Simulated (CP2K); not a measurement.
# B3LYP/def2-TZVPP run of O3 (SMILES O=[O+][O-])

What is the vertical singlet–triplet gap of O3 at B3LYP/def2-TZVPP? 

The results are computed with CP2K 2026.2.

3 further runs of the same task are left out: 3 that didn't finish.

**Measured values to compare with.**

From NIST CCCBDB, for the gas: dipole moment 0.53 D.

The runs below are set against these values where they give the same quantity.

### 1 The system as given

The species is O3 (3 atoms), meant as a singlet with charge 0. As SMILES, `O=[O+][O-]`. The shape is that of a PBE0-D4/def2-TZVP optimisation.

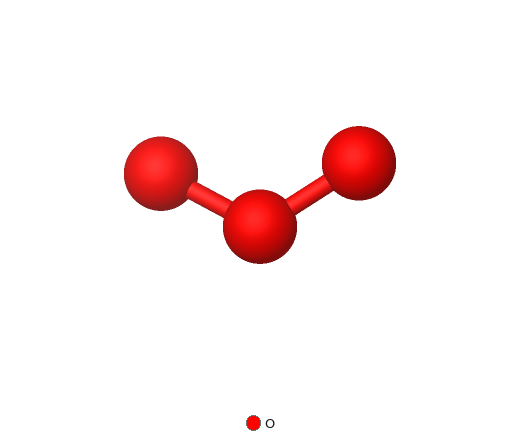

Viewed from a chosen angle; oxygen red.

### 2 A single-point energy at B3LYP/def2-TZVPP

mol.inp reads:

```
&GLOBAL
  PROJECT mol
  RUN_TYPE ENERGY
  PRINT_LEVEL MEDIUM
&END GLOBAL
&FORCE_EVAL
  METHOD Quickstep
  &DFT
    BASIS_SET_FILE_NAME ./def2_tzvpp.basis
    POTENTIAL_FILE_NAME POTENTIAL
    &QS
      METHOD GAPW
      EPS_DEFAULT 1.0E-10
    &END QS
    # plane-wave cutoff in Ry
    &MGRID
      CUTOFF 280
      REL_CUTOFF 50
      NGRIDS 4
    &END MGRID
    # isolated system
    &POISSON
      PERIODIC NONE
      POISSON_SOLVER MULTIPOLE
    &END POISSON
    &SCF
      SCF_GUESS ATOMIC
      EPS_SCF 1.0E-07
      MAX_SCF 150
      ADDED_MOS 5
      &DIAGONALIZATION
        ALGORITHM STANDARD
      &END DIAGONALIZATION
      &MIXING
        METHOD DIRECT_P_MIXING
        ALPHA 0.4
      &END MIXING
    &END SCF
    &XC
      &XC_FUNCTIONAL
        &HYB_GGA_XC_B3LYP
        &END HYB_GGA_XC_B3LYP
      &END XC_FUNCTIONAL
      # exact exchange
      &HF
        FRACTION 0.2
        &SCREENING
          EPS_SCHWARZ 1.0E-10
        &END SCREENING
        &MEMORY
          MAX_MEMORY 1050
        &END MEMORY
      &END HF
    &END XC
    # extra output
    &PRINT
      &MOMENTS
        PERIODIC F
        REFERENCE COM
        MAX_MOMENT 1
      &END MOMENTS
      &MO ON
        ENERGIES T
        OCCUPATION_NUMBERS T
        NDIGITS 6
        &EACH
          QS_SCF 0
        &END EACH
        ADD_LAST NUMERIC
      &END MO
      &LOWDIN ON
      &END LOWDIN
      &HIRSHFELD OFF
      &END HIRSHFELD
    &END PRINT
  &END DFT
  &SUBSYS
    # vacuum box
    &CELL
      ABC 8.5 8.4 7.7
      PERIODIC NONE
    &END CELL
    &COORD
      O      0.848700    -0.535900     0.409500
      O     -0.228900    -0.317600    -0.159400
      O     -0.619800     0.853500    -0.250100
    &END COORD
    &TOPOLOGY
      &CENTER_COORDINATES
      &END CENTER_COORDINATES
    &END TOPOLOGY
    &KIND O
      BASIS_SET def2-TZVPP
      POTENTIAL ALL
      LEBEDEV_GRID 194
      RADIAL_GRID 100
    &END KIND
  &END SUBSYS
&END FORCE_EVAL
```

On the command line:

```sh
$ OMP_NUM_THREADS=1 cp2k.psmp mol.inp > mol.out
```

Log:

```text
CP2K| version string:                                       CP2K version 2026.2
[...]
 GLOBAL| Method name                                                        CP2K
[...]
 GLOBAL| Run type                                                         ENERGY
[...]
 DFT| Spin restricted Kohn-Sham (RKS) calculation                            RKS
 DFT| Multiplicity                                                             1
[...]
 DFT| Charge                                                                   0
[...]
 FUNCTIONAL| HYB_GGA_XC_B3LYP:
[...]
 QS| Method:                                                                GAPW
[...]
 QS| Density cutoff [a.u.]:                                                140.0
[...]
 QS| Relative density cutoff [a.u.]:                                        25.0
[...]
                             - Atoms:                                          3
[...]
                             - Spherical basis functions:                     93
[...]
 Number of electrons:                                                         24
[...]
     1 P_Mix/Diag. 0.40E+00    3.2     0.23372909      -226.1319728733 -2.26E+02
[...]
    33 DIIS/Diag.  0.36E-06    1.0     0.00000006      -225.5113422351 -7.11E-13
  *** SCF run converged in    33 steps ***
[...]
  Overlap energy of the core charge distribution:               0.00000000130431
  Self energy of the core charge distribution:               -218.73036068360560
  Core Hamiltonian energy:                                    -19.55004819036567
  Hartree energy:                                              35.21883992490088
  Exchange-correlation energy:                                 -7.18667876606763
  Hartree-Fock Exchange energy:                                -4.87337575508401
[...]
                     Mulliken Population Analysis
 #  Atom  Element  Kind  Atomic population                           Net charge
       1     O        1          8.148783                             -0.148783
       2     O        1          7.702685                              0.297315
       3     O        1          8.148532                             -0.148532
 # Total charge                             24.000000                 -0.000000
[...]
  Dipole moment [Debye]
    X= -0.3717510E+00 Y= -0.5150704E+00 Z= -0.2599377E+00  Total=      0.6863410
 ENERGY| Total FORCE_EVAL ( QS ) energy [hartree]           -225.511342235071311
[...]
```

Run time: 36 s. Hardware: 1 thread of Arm Neoverse V1, shared host; peak memory 0.46 GiB.

### 3 The triplet

molecule.inp reads:

```
&GLOBAL
 PROJECT_NAME molecule
 RUN_TYPE ENERGY
 PRINT_LEVEL MEDIUM
&END

&FORCE_EVAL
 METHOD Quickstep
 &DFT
  BASIS_SET_FILE_NAME ./def2_tzvpp.basis
  POTENTIAL_FILE_NAME POTENTIAL
  CHARGE 0
  MULTIPLICITY 3
  UNRESTRICTED_KOHN_SHAM T
  &QS
   METHOD GAPW
   EPS_DEFAULT 1.0E-10
  &END
  &MGRID
   CUTOFF 280
   REL_CUTOFF 50
   NGRIDS 4
  &END
  &POISSON
   PERIODIC NONE
   POISSON_SOLVER MULTIPOLE
  &END
  &SCF
   SCF_GUESS ATOMIC
   EPS_SCF 1.0E-06
   MAX_SCF 40
   &OT ON
    MINIMIZER CG
    PRECONDITIONER FULL_SINGLE_INVERSE
    LINESEARCH 3PNT
   &END
   &OUTER_SCF
    EPS_SCF 1.0E-06
    MAX_SCF 10
   &END
  &END
  &XC
   &XC_FUNCTIONAL
    &HYB_GGA_XC_B3LYP
    &END
   &END
   &HF
    FRACTION 0.2
    &SCREENING
     EPS_SCHWARZ 1.0E-10
     SCREEN_ON_INITIAL_P F
    &END
    &INTERACTION_POTENTIAL
     POTENTIAL_TYPE COULOMB
    &END
    &MEMORY
     MAX_MEMORY 1050
    &END
   &END
  &END
  &PRINT
   &MOMENTS
    PERIODIC F
    REFERENCE COM
    MAX_MOMENT 1
   &END
   &MO_CUBES
    NLUMO 1
    NHOMO -1
    WRITE_CUBE F
   &END
   &LOWDIN ON
   &END
   &HIRSHFELD OFF
   &END
   &MO_MOLDEN ON
    NDIGITS 8
    NLUMO 1
   &END
  &END
 &END
 &SUBSYS
  &CELL
   ABC [angstrom] 8.5 8.4 7.7
   PERIODIC NONE
  &END
  &COORD
   O      0.848700    -0.535900     0.409500
   O     -0.228900    -0.317600    -0.159400
   O     -0.619800     0.853500    -0.250100
  &END
  &TOPOLOGY
   &CENTER_COORDINATES
   &END
  &END
  &KIND O
   BASIS_SET def2-TZVPP
   POTENTIAL ALL
   LEBEDEV_GRID 194
   RADIAL_GRID 100
  &END
 &END
&END
```

On the command line:

```sh
$ OMP_NUM_THREADS=1 cp2k.psmp -i molecule.inp -o molecule.out
```

Log:

```text
CP2K| version string:                                       CP2K version 2026.2
[...]
 GLOBAL| Method name                                                        CP2K
[...]
 GLOBAL| Run type                                                         ENERGY
[...]
 DFT| Spin unrestricted (spin-polarized) Kohn-Sham calculation               UKS
 DFT| Multiplicity                                                             3
[...]
 DFT| Charge                                                                   0
[...]
 FUNCTIONAL| HYB_GGA_XC_B3LYP:
[...]
 QS| Method:                                                                GAPW
[...]
 QS| Density cutoff [a.u.]:                                                140.0
[...]
 QS| Relative density cutoff [a.u.]:                                        25.0
[...]
                             - Atoms:                                          3
[...]
                             - Spherical basis functions:                     93
[...]
 Number of electrons:                                                         13
[...]
     1 OT CG       0.64E-01    4.1     0.28169379      -217.6235031047 -2.18E+02
[...]
    26 OT CG       0.22E-01    1.9     0.00000099      -225.4613117434 -4.98E-11
  *** SCF run converged in    26 steps ***
[...]
  Overlap energy of the core charge distribution:               0.00000000130431
  Self energy of the core charge distribution:               -218.73036068360560
  Core Hamiltonian energy:                                    -19.25248939535458
  Hartree energy:                                              34.99983745476004
  Exchange-correlation energy:                                 -7.18566248932015
  Hartree-Fock Exchange energy:                                -4.89604811575900
[...]
                     Mulliken Population Analysis
 #  Atom  Element  Kind  Atomic population (alpha,beta) Net charge  Spin moment
       1     O        1         4.440134     3.679777    -0.119910     0.760357
       2     O        1         4.120283     3.637904     0.241813     0.482380
       3     O        1         4.439583     3.682320    -0.121903     0.757263
 # Total charge and spin       13.000000    11.000000     0.000000     2.000000
[...]
  Dipole moment [Debye]
    X= -0.2348586E+00 Y= -0.3403294E+00 Z= -0.1658594E+00  Total=      0.4455244
[...]
 HOMO - LUMO gap [eV] :    2.549499
 ENERGY| Total FORCE_EVAL ( QS ) energy [hartree]           -225.461311743357442
[...]
```

Wall time 26 min (1 thread of Arm Neoverse V1, shared host); peak memory 0.53 GiB.

### 4 Summary of results

At B3LYP/def2-TZVPP:

| quantity | value |
| --- | --- |
| singlet: total energy | -225.51134 Eh |
| singlet: dipole moment | 0.69 D |
| singlet: HOMO energy | -9.40 eV |
| singlet: LUMO energy | -5.12 eV |
| singlet: HOMO–LUMO gap | 4.27 eV |
| triplet: total energy | -225.46131 Eh |
| triplet: dipole moment | 0.45 D |
| triplet: HOMO energy (highest over α and β) | -7.92 eV |
| triplet: LUMO energy (lowest over α and β) | -6.32 eV |
| triplet: ⟨S²⟩ | 2.010 |
| vertical energy of the triplet above the singlet | 1.361 eV |

**Reading.** At this shape the triplet lies 1.36 eV (31 kcal/mol) above the singlet. At B3LYP/def2-TZVPP: Experiment gives 0.53 D for the dipole moment (NIST CCCBDB), so the computed value is 0.16 D (29 %) too high.
